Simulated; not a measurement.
**C3H9AlO: molecular dynamics (part 1 of 3)**

The run: molecular dynamics of C3H9AlO, SMILES CO[CH](C)[AlH2]. Method and program: RKS BLYP/def2-SVP.

The geometry comes from this level: PBE0-D4/def2-TZVP. Figures and captions count atoms from 1; the log counts them from 0 in places.

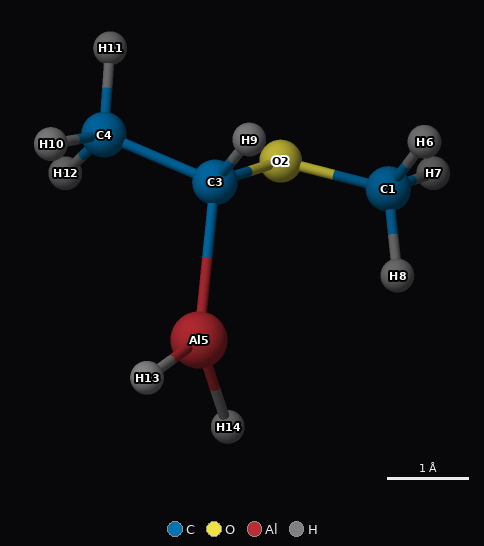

The structure as given in the input (ball-and-stick view, seen at a tilt; atoms are numbered from 1 in the order of the input). Sticks mark near contacts.

**The input**
```yaml
crystal:
  periodic: [false, false, false]
  atoms:
    - {symbol: C, position_ang: [-1.585740, -0.566117, 1.118373]}
    - {symbol: O, position_ang: [-0.576596, -1.003921, 0.264322]}
    - {symbol: C, position_ang: [0.464559, -0.043122, 0.124675]}
    - {symbol: C, position_ang: [1.586455, -0.703243, -0.662365]}
    - {symbol: Al, position_ang: [-0.127021, 1.598253, -0.845211]}
    - {symbol: H, position_ang: [-1.211088, -0.390509, 2.137702]}
    - {symbol: H, position_ang: [-2.359658, -1.333798, 1.151522]}
    - {symbol: H, position_ang: [-2.046988, 0.371870, 0.759443]}
    - {symbol: H, position_ang: [0.855149, 0.206197, 1.126666]}
    - {symbol: H, position_ang: [2.445269, -0.031911, -0.751998]}
    - {symbol: H, position_ang: [1.922860, -1.617382, -0.163507]}
    - {symbol: H, position_ang: [1.264012, -0.984106, -1.669650]}
    - {symbol: H, position_ang: [0.817398, 2.880479, -0.852473]}
    - {symbol: H, position_ang: [-1.461610, 1.588110, -1.708599]}
basis:
  gaussian: {orbitals: def2-SVP}
hamiltonian: {xc: {name: BLYP}}
md: {timestep: 0.5 fs, n_steps: 30, ensemble: nvt_nose_hoover, temperature: 1500, initial_velocities: maxwell_boltzmann, seed: 846}
```

Run as:
```bash
dft run in.yaml --threads 4 --pin off --events-out ev --progress --plain --max-ram 10444MiB
```

**Log**
```
Functional definition: BLYP
  name "BLYP"
  cite "Becke, Phys. Rev. A 38, 3098 (1988) doi:10.1103/PhysRevA.38.3098"
  cite "Lee, Yang & Parr, Phys. Rev. B 37, 785 (1988) doi:10.1103/PhysRevB.37.785"
  parameter beta = 0.0042
  parameter a = 0.04918
  parameter b = 0.132
  parameter c = 0.2533
  parameter d = 0.349
  exchange = b88_x(beta = beta)
  correlation = lyp_c(a = a, b = b, c = c, d = d)
1332 factors; their error is unknown
mean field evaluation 1: about -11879.2739 eV, gradient 6.9e1 eV
mean field evaluation 2: about -11811.3468 eV, gradient 1.6e2 eV
mean field evaluation 4: about -11891.7144 eV, gradient 7.2e0 eV
mean field evaluation 8: about -11891.9251 eV, gradient 3.2e-1 eV
mean field evaluation 16: about -11891.8717 eV, gradient 2.3e-3 eV
mean field -11891.87166175 eV, -437.0182229693 hartree, gradient 2.4e-5 eV, S^2 0.000000; 0 other end points of the search recorded, 0 dependent functions left out
the calculation of the forces begins
reference -11891.87203289 eV, -437.0182366083 hartree; 24, 24 occupied and 95, 95 virtual orbitals, 1332 factors
md step     0: t =     0.00 fs  T =  1500.0 K  F+E_penalty+E_count = -11891.87166175 eV  E_kin = 2.326680 eV  conserved = -11889.54498177 eV  (30 SCF iters)
these checks for a lower state are left out or cut short: starts, cluster_reference, orbital_swaps, neighbouring_geometries, increment
1332 factors; their error is unknown
mean field -11891.86523811 eV, -437.0179869048 hartree, gradient 1.3e-5 eV, S^2 0.000000; 0 other end points of the search recorded, 0 dependent functions left out
the calculation of the forces begins
reference -11891.86561010 eV, -437.0180005751 hartree; 24, 24 occupied and 95, 95 virtual orbitals, 1332 factors
md step     1: t =     0.50 fs  T =  1496.0 K  F+E_penalty+E_count = -11891.86523811 eV  E_kin = 2.320408 eV  conserved = -11889.54483021 eV  (29 SCF iters)
[... from here on the SCF iterations and repeated set-up lines of each step are left out, up to the last step ...]
md step     2: t =     1.00 fs  T =  1443.1 K  F+E_penalty+E_count = -11891.78221210 eV  E_kin = 2.238359 eV  conserved = -11889.54385437 eV  (30 SCF iters)
md step     3: t =     1.50 fs  T =  1349.9 K  F+E_penalty+E_count = -11891.63630574 eV  E_kin = 2.093836 eV  conserved = -11889.54247613 eV  (31 SCF iters)
md step     4: t =     2.00 fs  T =  1229.6 K  F+E_penalty+E_count = -11891.44828972 eV  E_kin = 1.907285 eV  conserved = -11889.54102535 eV  (31 SCF iters)
md step     5: t =     2.50 fs  T =  1096.7 K  F+E_penalty+E_count = -11891.24080137 eV  E_kin = 1.701165 eV  conserved = -11889.53968678 eV  (31 SCF iters)
md step     6: t =     3.00 fs  T =   964.9 K  F+E_penalty+E_count = -11891.03516007 eV  E_kin = 1.496708 eV  conserved = -11889.53855070 eV  (31 SCF iters)
md step     7: t =     3.50 fs  T =   845.9 K  F+E_penalty+E_count = -11890.84961857 eV  E_kin = 1.312104 eV  conserved = -11889.53767912 eV  (31 SCF iters)
md step     8: t =     4.00 fs  T =   748.7 K  F+E_penalty+E_count = -11890.69817477 eV  E_kin = 1.161291 eV  conserved = -11889.53713473 eV  (30 SCF iters)
md step     9: t =     4.50 fs  T =   678.8 K  F+E_penalty+E_count = -11890.58951369 eV  E_kin = 1.052894 eV  conserved = -11889.53697499 eV  (31 SCF iters)
md step    10: t =     5.00 fs  T =   637.9 K  F+E_penalty+E_count = -11890.52615297 eV  E_kin = 0.989406 eV  conserved = -11889.53722607 eV  (31 SCF iters)
md step    11: t =     5.50 fs  T =   623.4 K  F+E_penalty+E_count = -11890.50414694 eV  E_kin = 0.966917 eV  conserved = -11889.53785547 eV  (31 SCF iters)
md step    12: t =     6.00 fs  T =   629.1 K  F+E_penalty+E_count = -11890.51376500 eV  E_kin = 0.975820 eV  conserved = -11889.53874543 eV  (31 SCF iters)
md step    13: t =     6.50 fs  T =   646.5 K  F+E_penalty+E_count = -11890.54151826 eV  E_kin = 1.002847 eV  conserved = -11889.53967850 eV  (31 SCF iters)
md step    14: t =     7.00 fs  T =   667.0 K  F+E_penalty+E_count = -11890.57367806 eV  E_kin = 1.034567 eV  conserved = -11889.54036005 eV  (31 SCF iters)
md step    15: t =     7.50 fs  T =   684.6 K  F+E_penalty+E_count = -11890.60083326 eV  E_kin = 1.061854 eV  conserved = -11889.54050634 eV  (30 SCF iters)
md step    16: t =     8.00 fs  T =   698.8 K  F+E_penalty+E_count = -11890.62204553 eV  E_kin = 1.083886 eV  conserved = -11889.54000003 eV  (31 SCF iters)
md step    17: t =     8.50 fs  T =   715.3 K  F+E_penalty+E_count = -11890.64628674 eV  E_kin = 1.109444 eV  conserved = -11889.53903296 eV  (31 SCF iters)
md step    18: t =     9.00 fs  T =   743.8 K  F+E_penalty+E_count = -11890.68918545 eV  E_kin = 1.153663 eV  conserved = -11889.53810371 eV  (31 SCF iters)
md step    19: t =     9.50 fs  T =   793.3 K  F+E_penalty+E_count = -11890.76530699 eV  E_kin = 1.230524 eV  conserved = -11889.53780657 eV  (30 SCF iters)
md step    20: t =    10.00 fs  T =   866.6 K  F+E_penalty+E_count = -11890.87919540 eV  E_kin = 1.344220 eV  conserved = -11889.53850682 eV  (31 SCF iters)
md step    21: t =    10.50 fs  T =   956.8 K  F+E_penalty+E_count = -11891.02000493 eV  E_kin = 1.484036 eV  conserved = -11889.54008884 eV  (30 SCF iters)
md step    22: t =    11.00 fs  T =  1048.4 K  F+E_penalty+E_count = -11891.16334491 eV  E_kin = 1.626172 eV  conserved = -11889.54196747 eV  (29 SCF iters)
md step    23: t =    11.50 fs  T =  1123.2 K  F+E_penalty+E_count = -11891.28003799 eV  E_kin = 1.742172 eV  conserved = -11889.54341752 eV  (31 SCF iters)
md step    24: t =    12.00 fs  T =  1166.5 K  F+E_penalty+E_count = -11891.34699586 eV  E_kin = 1.809381 eV  conserved = -11889.54398721 eV  (30 SCF iters)
md step    25: t =    12.50 fs  T =  1171.9 K  F+E_penalty+E_count = -11891.35423829 eV  E_kin = 1.817802 eV  conserved = -11889.54366820 eV  (31 SCF iters)
md step    26: t =    13.00 fs  T =  1141.6 K  F+E_penalty+E_count = -11891.30547971 eV  E_kin = 1.770836 eV  conserved = -11889.54274609 eV  (29 SCF iters)
md step    27: t =    13.50 fs  T =  1084.1 K  F+E_penalty+E_count = -11891.21418052 eV  E_kin = 1.681589 eV  conserved = -11889.54155241 eV  (31 SCF iters)
md step    28: t =    14.00 fs  T =  1010.9 K  F+E_penalty+E_count = -11891.09857055 eV  E_kin = 1.568037 eV  conserved = -11889.54032591 eV  (31 SCF iters)
md step    29: t =    14.50 fs  T =   934.3 K  F+E_penalty+E_count = -11890.97780004 eV  E_kin = 1.449176 eV  conserved = -11889.53921241 eV  (31 SCF iters)
these checks for a lower state are left out or cut short: starts, cluster_reference, orbital_swaps, neighbouring_geometries, increment
1332 factors; their error is unknown
mean field -11890.86940289 eV, -436.9813906354 hartree, gradient 1.6e-5 eV, S^2 0.000000; 0 other end points of the search recorded, 0 dependent functions left out
the calculation of the forces begins
reference -11890.86977439 eV, -436.9814042878 hartree; 24, 24 occupied and 95, 95 virtual orbitals, 1332 factors
1332 factors; their error is unknown
mean field evaluation 256: about -11816.3092 eV, gradient 1.5e2 eV
mean field -11890.86940289 eV, -436.9813906354 hartree, gradient 1.8e-5 eV, S^2 0.000000; 1 other end points of the search recorded, 0 dependent functions left out
the calculation of the forces begins
reference -11890.86977439 eV, -436.9814042878 hartree; 24, 24 occupied and 95, 95 virtual orbitals, 1332 factors
md step    30: t =    15.00 fs  T =   865.5 K  F+E_penalty+E_count = -11890.86940289 eV  E_kin = 1.342435 eV  conserved = -11889.53832128 eV  (31 SCF iters)
```

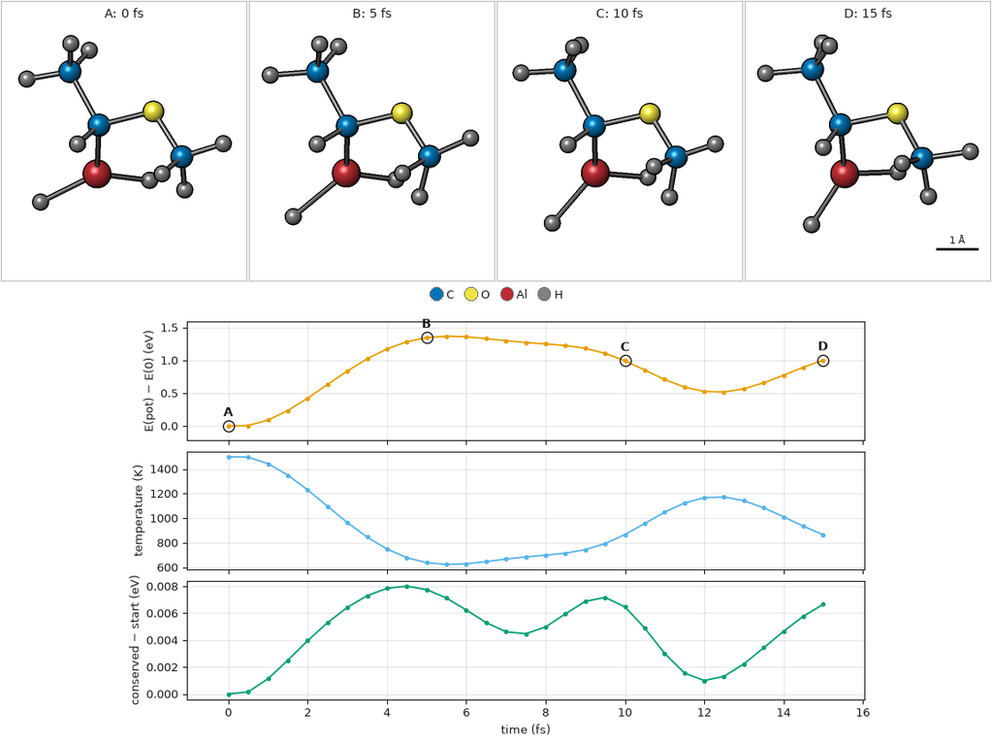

Frames of the molecular dynamics (ball-and-stick, seen at a tilt) above the curves, on which the letters mark them. The trajectory kept here has 31 frames over 15 fs. The temperature starts at 1500 K, ranges from 623 to 1500 K and averages 938 K over the second half. The potential energy ends 1.002 eV above its first value. The conserved quantity stays within 0.008 eV. After an unweighted best fit of the last frame on the first, the root-mean-square displacement is 0.32 Å, and H13 has moved furthest (0.75 Å).

```
Total energy: -11890.86977439 eV, -436.9814042878 hartree
Atom 0 at    -1.508214    -0.475872     1.153680 Å, force    -1.512753    -2.158645     1.360853 eV/Å
Atom 1 at    -0.614637    -0.883198     0.116061 Å, force    -1.117543    -0.160355     0.736501 eV/Å
Atom 2 at     0.528839     0.005630     0.042572 Å, force     0.879123    -0.690295     1.379474 eV/Å
Atom 3 at     1.651816    -0.785479    -0.611514 Å, force     1.010729    -1.206734    -0.298269 eV/Å
Atom 4 at    -0.175541     1.517143    -0.790974 Å, force    -2.084601     0.855387    -1.826916 eV/Å
Atom 5 at    -0.990987    -0.609822     2.240421 Å, force    -1.026855     0.798437    -1.925820 eV/Å
Atom 6 at    -2.502020    -1.146050     1.186482 Å, force     2.089410     0.438908    -0.237733 eV/Å
Atom 7 at    -2.069623     0.474718     0.952008 Å, force     0.882508     0.554565     0.319679 eV/Å
Atom 8 at     0.799698     0.269978     1.139755 Å, force     0.210880    -0.320788    -1.023632 eV/Å
Atom 9 at     2.654846    -0.225943    -0.567332 Å, force    -0.865773    -0.772709     0.454855 eV/Å
Atom 10 at     1.589706    -1.784040    -0.013108 Å, force     0.908558     1.011992    -0.982736 eV/Å
Atom 11 at     1.576956    -1.050577    -1.741053 Å, force    -0.501305     0.388503     1.360954 eV/Å
Atom 12 at     0.061164     2.970937    -0.489038 Å, force     0.583499     1.421456     0.430902 eV/Å
Atom 13 at    -1.460387     1.368376    -1.825935 Å, force     0.544122    -0.159722     0.251889 eV/Å
Dipole moment:     0.197393    -0.038245     0.255927 e Å
```

**Trajectory as extended XYZ (Å, eV, eV/Å), 31 frames, from step=0 to step=30**
```
14
Properties=species:S:1:pos:R:3:forces:R:3 step=0 time_fs=0.0 energy=-11891.87166 temperature=1500.0
C    -1.5857   -0.5661    1.1184   -0.0404  -0.1656  -0.0244
O    -0.5766   -1.0039    0.2643   -0.0767  -0.5332  -0.3192
C     0.4646   -0.0431    0.1247    0.0327   0.2087  -0.1611
C     1.5865   -0.7032   -0.6624    0.0579   0.1000  -0.0145
Al   -0.1270    1.5983   -0.8452   -0.0707   0.2094  -0.0683
H    -1.2111   -0.3905    2.1377    0.1231   0.1245   0.5900
H    -2.3597   -1.3338    1.1515   -0.4575  -0.3818   0.0612
H    -2.0470    0.3719    0.7594   -0.2750   0.5031  -0.0993
H     0.8551    0.2062    1.1267    0.2305   0.1727   0.4952
H     2.4453   -0.0319   -0.7520    0.4580   0.2924  -0.0529
H     1.9229   -1.6174   -0.1635    0.1759  -0.4790   0.2297
H     1.2640   -0.9841   -1.6697   -0.1310  -0.1751  -0.5112
H     0.8174    2.8805   -0.8525    0.0653   0.1162  -0.0244
H    -1.4616    1.5881   -1.7086   -0.0922   0.0077  -0.1007
14
Properties=species:S:1:pos:R:3:forces:R:3 step=1 time_fs=0.5 energy=-11891.86524 temperature=1496.0
C    -1.5848   -0.5643    1.1124    0.0457  -0.5806   0.9554
O    -0.5798   -0.9984    0.2615    0.1273  -0.5558  -0.4257
C     0.4618   -0.0401    0.1215    0.2833   0.1753  -0.1075
C     1.5871   -0.7030   -0.6619    0.1762  -0.3890  -0.0565
Al   -0.1283    1.5924   -0.8425    0.1039   0.5403  -0.0737
H    -1.1853   -0.3791    2.1479   -0.1736  -0.0938  -0.0059
H    -2.3546   -1.3626    1.1563   -0.1212   0.2303   0.0351
H    -2.0128    0.3915    0.7833   -0.5512   0.5831  -0.2592
H     0.8779    0.2207    1.1150    0.0521   0.0846   0.4561
H     2.4664   -0.0489   -0.7247    0.2793   0.2811  -0.1642
H     1.9267   -1.6260   -0.1491   -0.0464  -0.1390   0.0110
H     1.2602   -0.9975   -1.6767    0.0752  -0.0291  -0.1749
H     0.7953    2.9119   -0.8423   -0.0305  -0.0881  -0.0062
H    -1.4514    1.5871   -1.7027   -0.2202  -0.0192  -0.1839
14
Properties=species:S:1:pos:R:3:forces:R:3 step=2 time_fs=1.0 energy=-11891.78221 temperature=1443.1
C    -1.5838   -0.5625    1.1067    0.1092  -0.8954   1.7780
O    -0.5829   -0.9930    0.2586    0.3172  -0.5775  -0.5251
C     0.4591   -0.0371    0.1182    0.5557   0.1464  -0.0172
C     1.5879   -0.7028   -0.6615    0.3341  -0.8126  -0.0935
Al   -0.1296    1.5866   -0.8399    0.2591   0.8711  -0.0790
H    -1.1600   -0.3679    2.1580   -0.4402  -0.2931  -0.4907
H    -2.3498   -1.3909    1.1611    0.1622   0.7965   0.0021
H    -1.9799    0.4126    0.8065   -0.7696   0.5880  -0.3746
H     0.9008    0.2354    1.1045   -0.1426  -0.0133   0.3802
H     2.4883   -0.0653   -0.6977    0.0536   0.2366  -0.2731
H     1.9304   -1.6350   -0.1348   -0.2516   0.1725  -0.1977
H     1.2566   -1.0110   -1.6843    0.2706   0.1150   0.1483
H     0.7732    2.9432   -0.8322   -0.1134  -0.2890   0.0094
H    -1.4416    1.5861   -1.6973   -0.3443  -0.0452  -0.2670
```

The run behind this (14 atoms in its input) needed 20 s on 4 threads of Intel Xeon Platinum 8581C. The host was shared, and the program was a development build.
